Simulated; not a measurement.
# EuCd₂As₂: which moments are parallel?

EuCd₂As₂, trigonal, space group P3̄m1 (No. 164). Collinear spins, PBE+U. Red arrows stand for moments up, blue ones for moments down; the arrows' direction in space is only a way to draw them. Other atoms are drawn small. Thin lines mark a cell that repeats in the calculation.

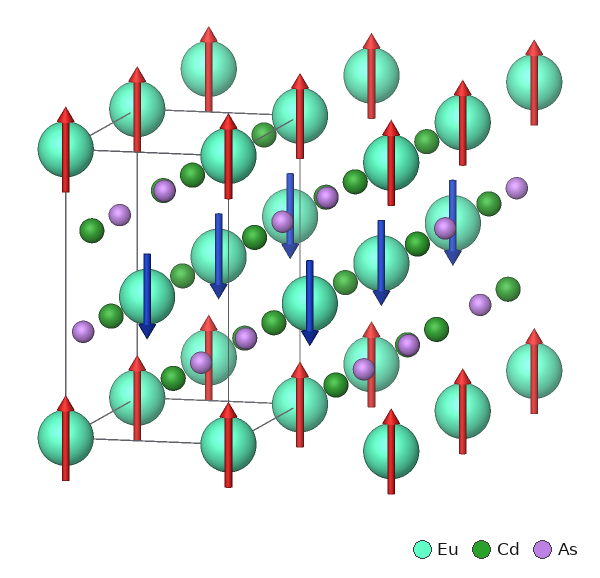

The Eu atoms carry 6.91 μB each, as the program attributes them to the atoms. Counted once each, as many moments point up as down, so the order is antiferromagnetic; the picture shows some atoms more than once. Seen from any one Eu atom, of the 6 Eu at 4.47 Å, 2 are parallel and 4 antiparallel. One run doesn't tell whether another order has a lower energy.

The run (SCF, PBE+U, spin-polarised, EuCd2As2, 10 atoms, k-mesh 8×4×4, cutoff 420 eV) took 35 s on 4 threads of Arm Neoverse V1, shared host.
